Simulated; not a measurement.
## Single-point calculation of BN

BN (12 atoms in the cell), computed with DFT PBE, scalar-relativistic, plane waves, PAW, PAW set soft_1, no spin polarisation.

The structure derives from a Materials Project entry. Figures and captions count atoms from 1; the log counts them from 0 in places.

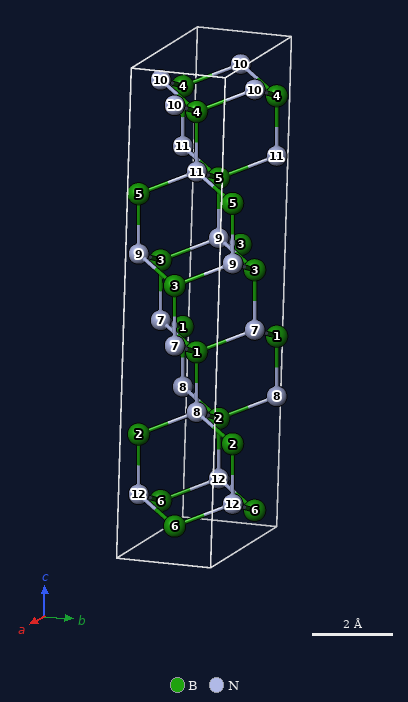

**Figure 1.** The structure as given in the input (ball-and-stick view of the cell 2 times as large as that of the calculation, set on its symmetry axes, seen slightly off an axis; atoms are numbered from 1 in the order of the input). Near neighbours in the crystal (not all of them lie inside the picture): B has 4 N at 1.57 Å; B has 3 N at 1.57 Å; N has 4 B at 1.57 Å; N has 3 B at 1.57 Å.

### Results in brief

```json
{"quantity": "outcome", "value": "converged"}
{"quantity": "space group (tolerance 0.01 Å)", "value": "Cm (8)"}
{"quantity": "electrons treated", "value": "48"}
{"quantity": "free energy", "value": "−3250.9194 eV"}
{"quantity": "Fermi energy", "value": "13.065 eV"}
{"quantity": "gap on the k-point mesh", "value": "2.64 eV"}
{"quantity": "pressure", "value": "2.27 GPa"}
{"quantity": "largest force (length of the vector)", "value": "4.495 eV/Å"}
{"quantity": "hardware", "value": "2 threads of Arm Neoverse N1, 98 GiB of memory available, shared host"}
{"quantity": "wall time", "value": "25 s (CPU time 49 s)"}
{"quantity": "peak memory", "value": "0.42 GiB"}
```

### The input
```yaml
crystal:
  lattice:
    - [1.8120810294, -1.8120810294, 0.0]
    - [1.8120810294, 0.0, -1.8120810294]
    - [8.053693464, 6.8456394444, 6.8456394444]
  atoms:
    - { symbol: B, position: [0.9120444444, -0.0879555556, 0.3958] }
    - { symbol: B, position: [0.2824148148, 0.2824148148, 0.2291333333] }
    - { symbol: B, position: [0.5416740741, 0.5416740741, 0.5624666667] }
    - { symbol: B, position: [0.8009333333, 0.8009333333, 0.8958] }
    - { symbol: B, position: [0.1713037037, 0.1713037037, 0.7291333333] }
    - { symbol: B, position: [0.6527851852, 0.6527851852, 0.0624666667] }
    - { symbol: "N", position: [0.5694518519, 0.5694518519, 0.4374666667] }
    - { symbol: "N", position: [0.9398222222, 0.9398222222, 0.2708] }
    - { symbol: "N", position: [0.1990814815, 0.1990814815, 0.6041333333] }
    - { symbol: "N", position: [0.4583407407, 0.4583407407, 0.9374666667] }
    - { symbol: "N", position: [-0.1712888889, -0.1712888889, 0.7708] }
    - { symbol: "N", position: [0.3101925926, 0.3101925926, 0.1041333333] }
basis:
  ecutwfc: 520.0
kpoints:
  mp_grid: { grid: [10, 10, 2] }
hamiltonian:
  xc: pbe
  pseudopotentials: { kind: paw, paw: { folder: soft_1 } }
scf:
  occupations: { method: gaussian, width: 0.05 }
output:
  forces: true
  stress: true
  eigenvalues: true
  write_density: true
  write_potential: true
  elf: true
  volumetric_format: npy
```

Run as:
```bash
dft run input.yaml --threads 2 --pin off --max-ram 4096MiB --backend cpu --events-out ev --progress --plain --runs-dir out
```

### Output
```
Engine: dft, aarch64-unknown-linux-gnu
Pseudopotentials: kind: paw
Pseudopotential: B, paw, valence charge 3, recommended cutoff 420 eV (normal), [file]
Pseudopotential: N, paw, valence charge 5, recommended cutoff 420 eV (normal), [file]
Functional definition: PBE
  parameter kappa = 0.804
  parameter beta = 0.06672455060314922
  exchange = pbe_x(kappa = kappa, mu = beta*pi^2/3)
  correlation = pbe_c(beta = beta)
Crystal: 12 atoms, lattice volume = 71.403 Å³
Basis set: ecut = 520 eV, 1927 PW (Γ), exchange–correlation on 40×40×192 points (8 copies of the dense FFT grid, shifted against one another)
Bands: 36, of which v1, the nominal top of the filled ones, is band 24 counted from 1 (23 counted from 0)
Symmetry: 2 space group operations
Space group: Cm (ITA 8), of the structure as read, at distance tolerance 4.1e-5 Å
k-points: 62 of 200 (time reversal used)
Non-local potential: B, projectors of the file, l = 0: 2, l = 1: 2, l = 2: 1
Non-local potential: N, projectors of the file, l = 0: 2, l = 1: 2, l = 2: 1
PAW form: soft (Blöchl's): semilocal exchange-correlation on the pseudo side does not see the compensation charge
PAW one-centre angular grid: B, 110 points (default); XC on 64 Gauss nodes
PAW one-centre angular grid: N, 110 points (default); XC on 64 Gauss nodes
Initial density: superposition of atomic densities (chi_scale 0.1, normalization cell, long waves kept (reshape's long-wave potential 0.00 eV rms))
Initial wavefunctions: pseudopotential atomic-orbital guess
Functional: x = pbe(κ = 0.804, μ = 0.2195149727645171), c = pbe(β = 0.06672455060314922)
SCF iter   1: F=—  HF=-3254.835816 eV  |F-HF|=—  |Δ(HF+E_count)|=         —  Δρ=1.45e-1  dr2=1.24e1  ethr=3.10e-3  ⟨swp⟩=6.4  Hψ=9845  notcnv=0  defer=89
preconditioner: auto → none  [insulator: Δε(μ)=4.071 eV  Ē_g=17.808 eV  σ=0.050 eV  W_gap=1.00  n_scr=10 (ndim 8)  ℏωp=30.4 eV  f_vac=0.000  D(μ)=0.00/eV (n_scr^D=0)  ε∞_Penn≈3.9]
SCF iter   2: F=—  HF=-3251.082554 eV  |F-HF|=—  |Δ(HF+E_count)|=    3.75e0  Δρ=5.02e-2  dr2=1.05e0  ethr=3.10e-3  ⟨swp⟩=3.0  Hψ=4853  notcnv=0  defer=411
SCF iter   3: F=—  HF=-3250.917007 eV  |F-HF|=—  |Δ(HF+E_count)|=   1.66e-1  Δρ=1.47e-2  dr2=8.37e-2  ethr=2.18e-3  ⟨swp⟩=2.0  Hψ=2156  notcnv=0  defer=411
SCF iter   4: F=—  HF=-3250.919169 eV  |F-HF|=—  |Δ(HF+E_count)|=   2.16e-3  Δρ=1.62e-3  dr2=1.11e-3  ethr=1.74e-4  ⟨swp⟩=3.3  Hψ=3684  notcnv=0  defer=411
SCF iter   5: F=—  HF=-3250.919370 eV  |F-HF|=—  |Δ(HF+E_count)|=   2.01e-4  Δρ=4.03e-4  dr2=1.24e-4  ethr=2.32e-6  ⟨swp⟩=2.0  Hψ=2967  notcnv=0  defer=411
SCF iter   6: F=—  HF=-3250.919358 eV  |F-HF|=—  |Δ(HF+E_count)|=   1.24e-5  Δρ=8.38e-5  dr2=4.34e-6  ethr=2.59e-7  ⟨swp⟩=2.0  Hψ=2968  notcnv=0  defer=411
SCF iter   7: F=—  HF=-3250.919401 eV  |F-HF|=—  |Δ(HF+E_count)|=   4.29e-5  Δρ=2.71e-5  dr2=5.59e-7  ethr=9.03e-9  ⟨swp⟩=2.0  Hψ=3223  notcnv=0  defer=411
SCF iter   8: F=-3250.919401 eV  HF=-3250.919401 eV  |F-HF|=9.75e-9  |Δ(HF+E_count)|=   1.15e-7  Δρ=4.02e-6  dr2=1.43e-8  ethr=2.08e-10  ⟨swp⟩=19.0  Hψ=18499  notcnv=0
SCF 1 converged in 8 iterations: F = -3250.919401 eV  dr2 = 1.43e-8
  greatest PAW one-centre occupation: 0.793 electrons in one spin orbital (limit 2), on the N atom at site 11 (counted from 0), in its partial waves of l = 0
```

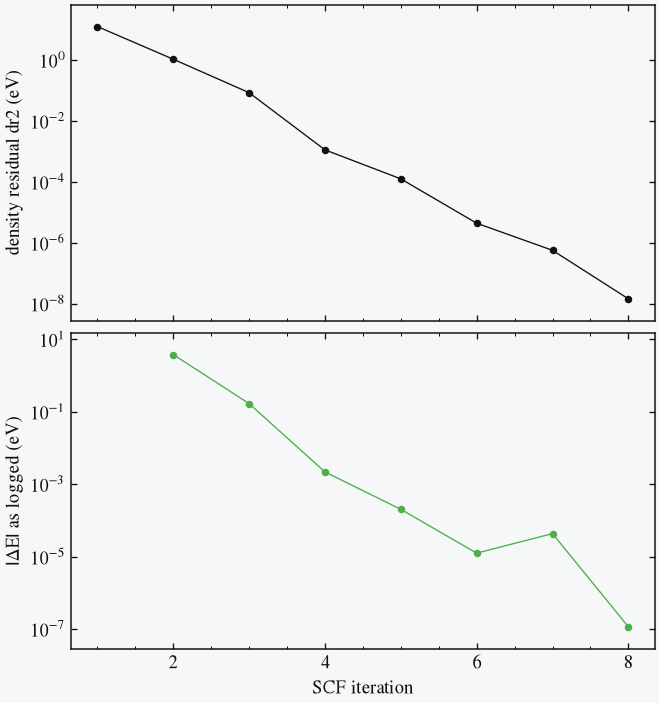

**Figure 2.** Convergence of the self-consistent field: density residual dr2 and size of the energy change against the SCF iteration. The residual falls at every step.

```
SCF converged after 8 iterations
Free energy (F): -3250.919401 eV
Harris-Foulkes:  -3250.919401 eV  (|F-HF|=9.75e-9)
Internal energy: -3250.919401 eV  (E = F + TS)
E sigma→0 (E₀):  -3250.919401 eV
Fermi energy:    13.065048 eV
--- Per-component energies (eV) ---
  E_band       = 159.352917
  E_kinetic    = 1097.548513
  E_local      = -949.555957  (includes V_loc(G=0)·N_el)
  E_nonlocal   = 253.942942
  E_hartree    = 293.664114
  E_xc         = -558.108637
  E_vxc        = -690.123427  (∫ρ·V_xc dr)
  E_paw        = -1239.560752  (= ΣΔE_a)
  E_vpaw       = -139.787673  (= ΣTr[D̂ρ^β])
  E_aug_tail   = -0.000104  (compensation charges beyond the density's cutoff)
  E_ewald      = -2148.849520
  E_smearing   = -0.000000  (= −TS)
  E_closure    = 0.000000  (closes the sum)
  Σ components = -3250.919401   (vs F -3250.919401, Δ=0.00e0)
--- Forces (eV/Å), atoms counted from 1 ---
  atom   1  B      0.07557839     0.10579313     0.10579313
  atom   2  B     -0.00810193     0.41280161     0.41280161
  atom   3  B      0.08963463     0.09553956     0.09553956
  atom   4  B      0.14080600    -0.25455951    -0.25455951
  atom   5  B      0.06287202     0.10512909     0.10512909
  atom   6  B     -1.78884066     1.74852600     1.74852600
  atom   7  N     -0.09657340    -0.09304174    -0.09304174
  atom   8  N     -0.13244840    -0.06342037    -0.06342037
  atom   9  N     -0.07569286    -0.10841079    -0.10841079
  atom  10  N      1.59639959    -2.97124229    -2.97124229
  atom  11  N      0.02462717    -0.34808941    -0.34808941
  atom  12  N      0.11175757     1.37098051     1.37098051
  max |Σ_I F_I| component: 1.81e-5 eV/Å
--- Stress (GPa, compression-positive) ---
      -18.578565       3.012599       3.012599
        3.012597      12.699768      15.611796
        3.012597      15.611796      12.699768
  P = ⅓ Tr σ = 2.2737 GPa (22.737 kbar)
--- Band table (eV; the first three rows and the last of 62) ---
  k-point 0: bands = ["-9.1895", "-8.4740", "-8.2648", "-6.6087", "-6.4242", "-4.7829", "0.4694", "3.1954", "3.5260", "8.0550", "8.4303", "9.0110", "9.0757", "9.4183", "9.4244", "9.8674", "9.8881", "10.0491", "10.1493", "10.6937", "10.7444", "11.0674", "11.1555", "11.7463", "18.0499", "19.3688", "19.7336", "20.1316", "20.2486", "20.4198", "20.4232", "20.5507", "20.7812", "20.8733", "21.0636", "21.1960"]
  k-point 1: bands = ["-9.1440", "-8.7424", "-7.6444", "-7.4917", "-5.5500", "-5.2172", "1.1565", "1.5702", "5.5924", "5.9681", "8.9662", "9.0035", "9.4573", "9.4805", "9.6325", "9.7390", "10.1744", "10.2665", "10.3198", "10.4850", "10.6433", "11.0386", "11.1805", "11.3026", "18.0664", "19.4171", "19.7867", "20.0532", "20.1847", "20.2446", "20.5442", "20.7510", "20.8622", "20.8803", "21.1291", "21.1905"]
  k-point 2: bands = ["-8.9762", "-8.2679", "-8.0490", "-6.4300", "-6.2157", "-4.6199", "0.6838", "3.3076", "3.6989", "7.8283", "8.0729", "8.2662", "8.5447", "8.6234", "9.0351", "9.1472", "9.3351", "9.5328", "9.7885", "10.0112", "10.2905", "10.3929", "10.9298", "11.6938", "17.9924", "19.2630", "19.7514", "20.1012", "20.4470", "20.5823", "20.6579", "20.9987", "21.1674", "21.2971", "21.4080", "21.5947"]
  k-point 61: bands = ["-5.3401", "-4.7604", "-4.4988", "-4.0462", "-3.7443", "-3.1550", "0.5430", "1.0398", "1.1853", "2.4475", "2.7936", "2.8827", "5.0624", "5.6502", "5.9483", "6.1138", "6.5177", "7.3758", "7.5503", "7.7311", "8.4220", "8.7196", "9.0863", "9.6279", "15.2441", "16.2682", "16.8344", "18.4190", "19.2284", "20.7658", "20.8826", "21.3328", "21.7800", "22.0760", "22.1049", "22.5311"]
```

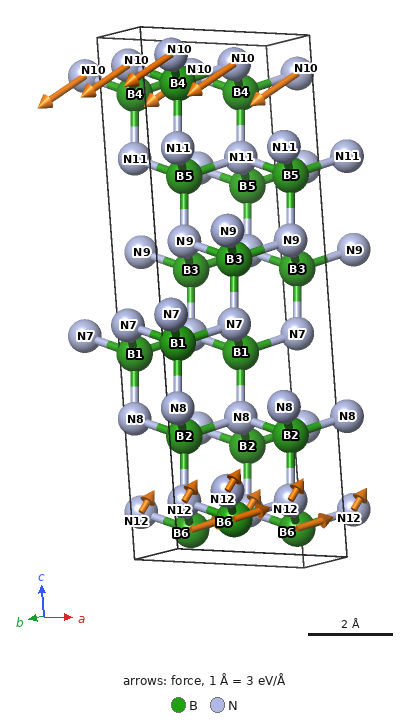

**Figure 3.** Forces on the atoms as orange arrows (ball-and-stick view of the cell 2 times as large as that of the calculation, set on its symmetry axes, seen at an oblique angle; bonded neighbours outside the cell are drawn too; atoms are numbered from 1 in the order of the input); the smallest are left out. The largest act on N10 (4.50 eV/Å); B6 (3.05 eV/Å); N12 (1.94 eV/Å). The geometry is not a stationary point of this energy.

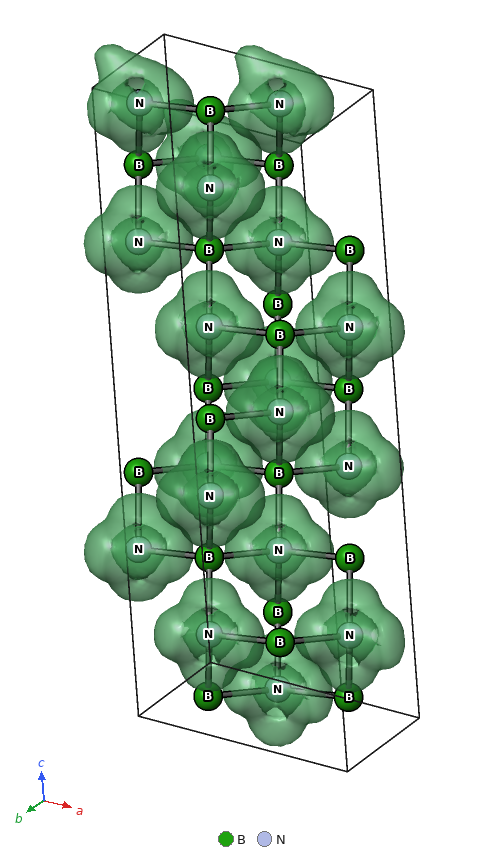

**Figure 4.** Isosurface of the ELF at 0.7 (green), seen at an oblique angle. Core shells and regions of very low density are left out. Sticks mark near contacts. The outline is the cell set on symmetry axes. Profiles from the grid: B–N (1.57 Å): the ELF peaks at about 0.95 between the atoms, which marks a shared but strongly polarised pair. The fields are those of the smooth PAW valence density.

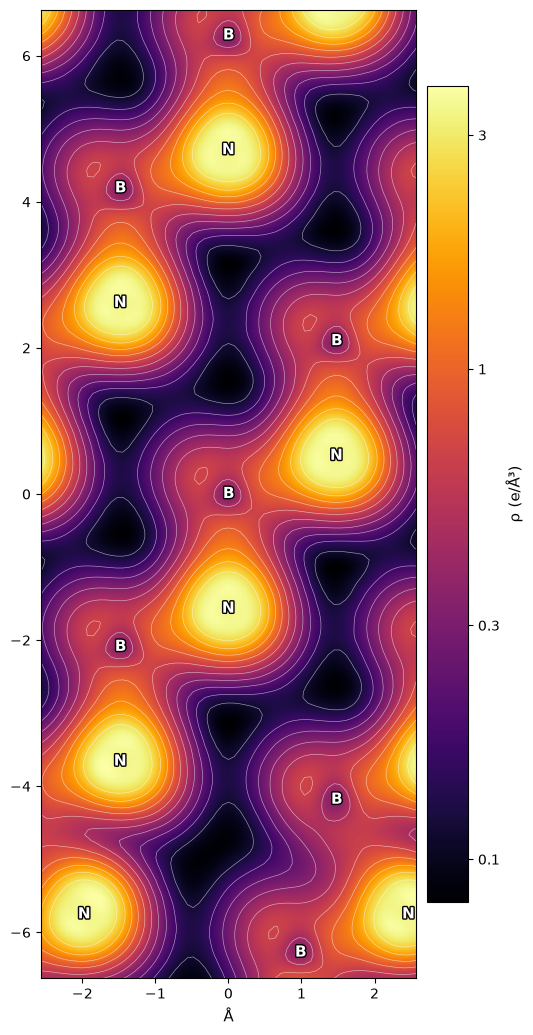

**Figure 5.** Valence pseudo-density on the (010) plane of the conventional cell. B–N (1.57 Å): the density is about 1.4 e/Å³ at the midpoint. Away from the nuclei the density in this plane falls to 0.08 e/Å³ at its lowest.

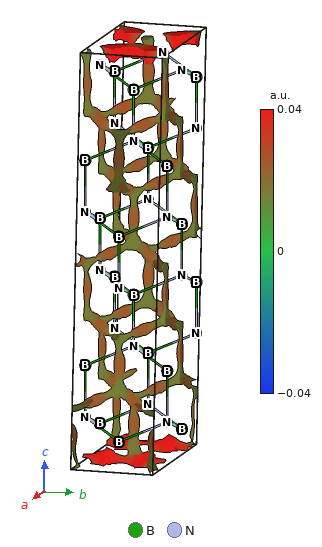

**Figure 6.** Non-covalent interaction (NCI) plot: the surface where the reduced density gradient is 0.4, for densities under 0.05 a.u., coloured by sign(λ₂)ρ; seen slightly off an axis. The outline is the cell set on symmetry axes. Extended surface: van der Waals contact with attractive (blue) spots.
